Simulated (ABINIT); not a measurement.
## G0W0 calculation, with input and output: Te (part 1 of 3)

Te (P3₁21, 3 atoms in the cell), computed with Kohn-Sham DFT of a periodic cell, PBEsol, PseudoDojo NC SR PBEsol v0.4.1 standard, G0W0, no spin polarisation (ABINIT 10.8.3).

The structure derives from an entry of the Crystallography Open Database.

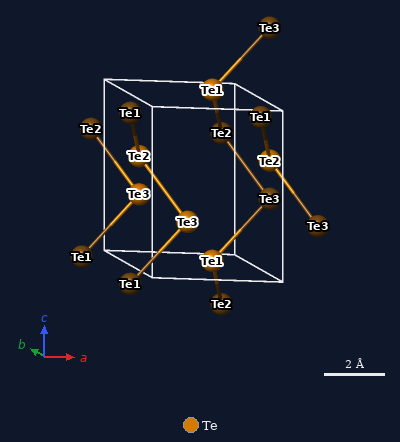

*The structure (ball-and-stick view of the cell of the calculation, seen slightly off an axis; neighbours outside the cell are drawn fainter; atoms are numbered from 1 in the order of the input). An atom can appear more than once, as a periodic image.*

## Input
```
ndtset 4

pp_dirpath "./"
pseudos "Te.upf"

acell 4.454 4.454 5.924 Angstrom
rprim
     1.0000000000     0.0000000000     0.0000000000
    -0.5000000000     0.8660254038     0.0000000000
     0.0000000000     0.0000000000     1.0000000000
ntypat 1
znucl 52
natom 3
typat 1 1 1
xred
   0.7310000000   0.7310000000            0.0
            0.0   0.2690000000            2/3
   0.2690000000            0.0            1/3

ecut 34.0

kptopt 1
ngkpt 4 4 3
nshiftk 1
shiftk 0.0 0.0 0.0
istwfk *1

ixc -116133

occopt 1

nstep 80
diemac 6.0

iomode 3
prteig 0
prtebands 0

nband1 24
tolvrs1 1.0e-12
prtden1 1
prtwf1 0

iscf2 -2
getden2 1
nband2 180
nbdbuf2 16
tolwfr2 1.0e-12
nstep2 120
prtden2 0

optdriver3 3
getwfk3 2
nband3 164
ecuteps3 4.0
ecutwfn3 20.0
inclvkb3 2
gwcalctyp3 2
nfreqim3 4
nfreqre3 16
freqremax3 30.0 eV

optdriver4 4
getwfk4 2
nband4 164
ecuteps4 4.0
ecutsigx4 34.0
ecutwfn4 34.0
symsigma4 1
getscr4 3
gwcalctyp4 2
gw_qprange4 0
```

Launched with:
```bash
mpirun --bind-to none -np 4 abinit run.abi > log 2>&1
```

## The program's output
```
.Version 10.8.3 of ABINIT
 DATASET    1 : space group P3_1 2 1 (#152); Bravais hP (primitive hexag.)
================================================================================
 Values of the parameters that define the memory need for DATASET  1.
     intxc =       0    ionmov =       0      iscf =       7    lmnmax =       6
     lnmax =       6     mgfft =      60  mpssoang =       3    mqgrid =    3001
     natom =       3  nloc_mem =       1    nspden =       1   nspinor =       1
    nsppol =       1      nsym =       6    n1xccc =    2501    ntypat =       1
    occopt =       1   xclevel =       2
       mpw =        6557          nfft =      138240          nkpt =           9
================================================================================
================================================================================

 DATASET    2 : space group P3_1 2 1 (#152); Bravais hP (primitive hexag.)
================================================================================
 Values of the parameters that define the memory need for DATASET  2.
     intxc =       0    ionmov =       0      iscf =      -2    lmnmax =       6
     lnmax =       6     mgfft =      60  mpssoang =       3    mqgrid =    3001
     natom =       3  nloc_mem =       1    nspden =       1   nspinor =       1
    nsppol =       1      nsym =       6    n1xccc =    2501    ntypat =       1
    occopt =       1   xclevel =       2
       mpw =        6557          nfft =      138240          nkpt =           9
================================================================================
================================================================================

 DATASET    3 : space group P3_1 2 1 (#152); Bravais hP (primitive hexag.)
================================================================================
 Values of the parameters that define the memory need for DATASET  3.
     intxc =       0    ionmov =       0      iscf =       7    lmnmax =       6
     lnmax =       6     mgfft =      48  mpssoang =       3    mqgrid =    3001
     natom =       3  nloc_mem =       1    nspden =       1   nspinor =       1
    nsppol =       1      nsym =       6    n1xccc =    2501    ntypat =       1
    occopt =       1   xclevel =       2
       mpw =        2968          nfft =       62208          nkpt =           9
================================================================================
================================================================================

 DATASET    4 : space group P3_1 2 1 (#152); Bravais hP (primitive hexag.)
================================================================================
 Values of the parameters that define the memory need for DATASET  4.
     intxc =       0    ionmov =       0      iscf =       7    lmnmax =       6
     lnmax =       6     mgfft =      60  mpssoang =       3    mqgrid =    3001
     natom =       3  nloc_mem =       1    nspden =       1   nspinor =       1
    nsppol =       1      nsym =       6    n1xccc =    2501    ntypat =       1
    occopt =       1   xclevel =       2
       mpw =        6557          nfft =      138240          nkpt =           9
================================================================================
================================================================================

--------------------------------------------------------------------------------
------------- Echo of variables that govern the present computation ------------
--------------------------------------------------------------------------------
 -outvars: echo values of preprocessed input variables --------
            acell      8.4168401648E+00  8.4168401648E+00  1.1194737570E+01 Bohr
              amu      1.27600000E+02
           diemac      6.00000000E+00
             ecut1     3.40000000E+01 Hartree
             ecut2     3.40000000E+01 Hartree
             ecut3     2.00000000E+01 Hartree
             ecut4     3.40000000E+01 Hartree
          ecuteps1     0.00000000E+00 Hartree
          ecuteps2     0.00000000E+00 Hartree
          ecuteps3     4.00000000E+00 Hartree
          ecuteps4     4.00000000E+00 Hartree
         ecutsigx1     0.00000000E+00 Hartree
         ecutsigx2     0.00000000E+00 Hartree
         ecutsigx3     0.00000000E+00 Hartree
         ecutsigx4     3.40000000E+01 Hartree
          ecutwfn1     0.00000000E+00 Hartree
          ecutwfn2     0.00000000E+00 Hartree
          ecutwfn3     2.00000000E+01 Hartree
          ecutwfn4     3.40000000E+01 Hartree
        freqremax1     0.00000000E+00 Hartree
        freqremax2     0.00000000E+00 Hartree
        freqremax3     1.10247967E+00 Hartree
        freqremax4     0.00000000E+00 Hartree
           getden1          0
           getden2          1
           getden3          0
           getden4          0
           getscr1          0
           getscr2          0
           getscr3          0
           getscr4          3
           getwfk1          0
           getwfk2          0
           getwfk3          2
           getwfk4          2
        gwcalctyp1          0
        gwcalctyp2          0
        gwcalctyp3          2
        gwcalctyp4          2
             iscf1          7
             iscf2         -2
             iscf3          7
             iscf4          7
              ixc     -116133
           jdtset        1    2    3    4
         kptrlatt        4    0    0      0    4    0      0    0    3
          kptrlen      3.35842127E+01
            natom           3
            nband1         24
            nband2        180
            nband3        164
            nband4        164
           nbdbuf1          0
           nbdbuf2         16
           nbdbuf3          0
           nbdbuf4          0
           ndtset           4
          nfreqim1         -1
          nfreqim2         -1
          nfreqim3          4
          nfreqim4         -1
          nfreqre1         -1
          nfreqre2         -1
          nfreqre3         16
          nfreqre4         -1
            ngfft1         48      48      60
            ngfft2         48      48      60
            ngfft3         36      36      48
            ngfft4         48      48      60
             nkpt           9
           npweps1          0
           npweps2          0
           npweps3        251
           npweps4        251
          npwsigx1          0
          npwsigx2          0
          npwsigx3          0
          npwsigx4       6557
            nstep1         80
            nstep2        120
            nstep3         80
            nstep4         80
             nsym           6
           ntypat           1
        optdriver1          0
        optdriver2          0
        optdriver3          3
        optdriver4          4
           prtden1          1
           prtden2          0
           prtden3          1
           prtden4          1
        prtebands           0
           prteig           0
            prtwf1          0
            prtwf2          1
            prtwf3          1
            prtwf4          1
            rprim      1.0000000000E+00  0.0000000000E+00  0.0000000000E+00
                      -5.0000000000E-01  8.6602540380E-01  0.0000000000E+00
                       0.0000000000E+00  0.0000000000E+00  1.0000000000E+00
          spgroup         152
           tolvrs1     1.00000000E-12
           tolvrs2     0.00000000E+00
           tolvrs3     0.00000000E+00
           tolvrs4     0.00000000E+00
           tolwfr1     0.00000000E+00
           tolwfr2     1.00000000E-12
           tolwfr3     0.00000000E+00
           tolwfr4     0.00000000E+00
            typat      1  1  1
           xangst      1.6279370000E+00  2.8196695956E+00  0.0000000000E+00
                      -5.9906300000E-01  1.0376075530E+00  3.9493333333E+00
                       1.1981260000E+00  0.0000000000E+00  1.9746666667E+00
            xcart      3.0763550802E+00  5.3284033012E+00  0.0000000000E+00
                      -1.1320650022E+00  1.9607941013E+00  7.4631583799E+00
                       2.2641300043E+00  0.0000000000E+00  3.7315791900E+00
             xred      7.3100000000E-01  7.3100000000E-01  0.0000000000E+00
                      -9.0033008567E-18  2.6900000000E-01  6.6666666667E-01
                       2.6900000000E-01  0.0000000000E+00  3.3333333333E-01
            znucl       52.00000

================================================================================

 chkinp: Checking input parameters for consistency, jdtset=   1.

 chkinp: Checking input parameters for consistency, jdtset=   2.

 chkinp: Checking input parameters for consistency, jdtset=   3.

 chkinp: Checking input parameters for consistency, jdtset=   4.

================================================================================
== DATASET  1 ==================================================================

--- !DatasetInfo
iteration_state: {dtset: 1, }
dimensions: {natom: 3, nkpt: 9, mband: 24, nsppol: 1, nspinor: 1, nspden: 1, mpw: 6557, }
cutoff_energies: {ecut:  34.0, pawecutdg:  -1.0, }
electrons: {nelect:   4.80000000E+01, charge:   0.00000000E+00, occopt:   1.00000000E+00, tsmear:   1.00000000E-02, }
meta: {optdriver: 0, ionmov: 0, optcell: 0, iscf: 7, paral_kgb: 0, }
...

 Real(R)+Recip(G) space primitive vectors, cartesian coordinates (Bohr,Bohr^-1):
 R(1)=  8.4168402  0.0000000  0.0000000  G(1)=  0.1188094  0.0685947  0.0000000
 R(2)= -4.2084201  7.2891974  0.0000000  G(2)=  0.0000000  0.1371893  0.0000000
 R(3)=  0.0000000  0.0000000 11.1947376  G(3)=  0.0000000  0.0000000  0.0893277
 Unit cell volume ucvol=  6.8681965E+02 bohr^3
 Angles (23,13,12)=  9.00000000E+01  9.00000000E+01  1.20000000E+02 degrees

 getcut: wavevector=  0.0000  0.0000  0.0000  ngfft=  48  48  60
         ecut(hartree)=     34.000   => boxcut(ratio)=   2.04189

--- Pseudopotential description ------------------------------------------------
- pspini: atom type   1  psp file is ./Te.upf
  52.00000  16.00000  180301                  znucl, zion, pspdat
12 -116133 2 -1 1294                          pspcod,pspxc,lmax,lloc,mmax
     nproj     2     2     2

   5.30305855E+03                                ecore*ucvol(ha*bohr**3)
--------------------------------------------------------------------------------

================================================================================

--- !BeginCycle
iteration_state: {dtset: 1, }
solver: {iscf: 7, nstep: 80, nline: 4, wfoptalg: 0, }
tolerances: {tolvrs: 1.00E-12, }
...

     iter   Etot(hartree)      deltaE(h)  residm     vres2
 ETOT  1  -311.94832681759    -3.119E+02 1.041E+00 2.651E+01
 ETOT  2  -314.02212971921    -2.074E+00 6.690E-02 3.222E+01
 ETOT  3  -314.03290543868    -1.078E-02 1.445E-02 5.916E+00
 ETOT  4  -314.03414595964    -1.241E-03 1.273E-04 4.725E-01
 ETOT  5  -314.03425477026    -1.088E-04 6.839E-06 1.340E-02
 ETOT  6  -314.03425899846    -4.228E-06 1.756E-06 2.229E-03
 ETOT  7  -314.03425949994    -5.015E-07 7.079E-08 9.086E-04
 ETOT  8  -314.03425969988    -1.999E-07 2.993E-08 1.995E-06
 ETOT  9  -314.03425970382    -3.937E-09 7.360E-10 5.434E-08
 ETOT 10  -314.03425970419    -3.690E-10 3.107E-10 1.382E-08
 ETOT 11  -314.03425970423    -4.280E-11 7.372E-12 3.595E-10
 ETOT 12  -314.03425970423    -9.663E-13 3.157E-12 6.259E-11
 ETOT 13  -314.03425970423    -2.615E-12 7.142E-14 2.838E-13

 At SCF step   13       vres2   =  2.84E-13 < tolvrs=  1.00E-12 =>converged.

 Cartesian components of stress tensor (hartree/bohr^3)
  sigma(1 1)=  4.25096340E-05  sigma(3 2)=  0.00000000E+00
  sigma(2 2)=  4.25096336E-05  sigma(3 1)=  0.00000000E+00
  sigma(3 3)=  4.34112468E-05  sigma(2 1)=  0.00000000E+00
```
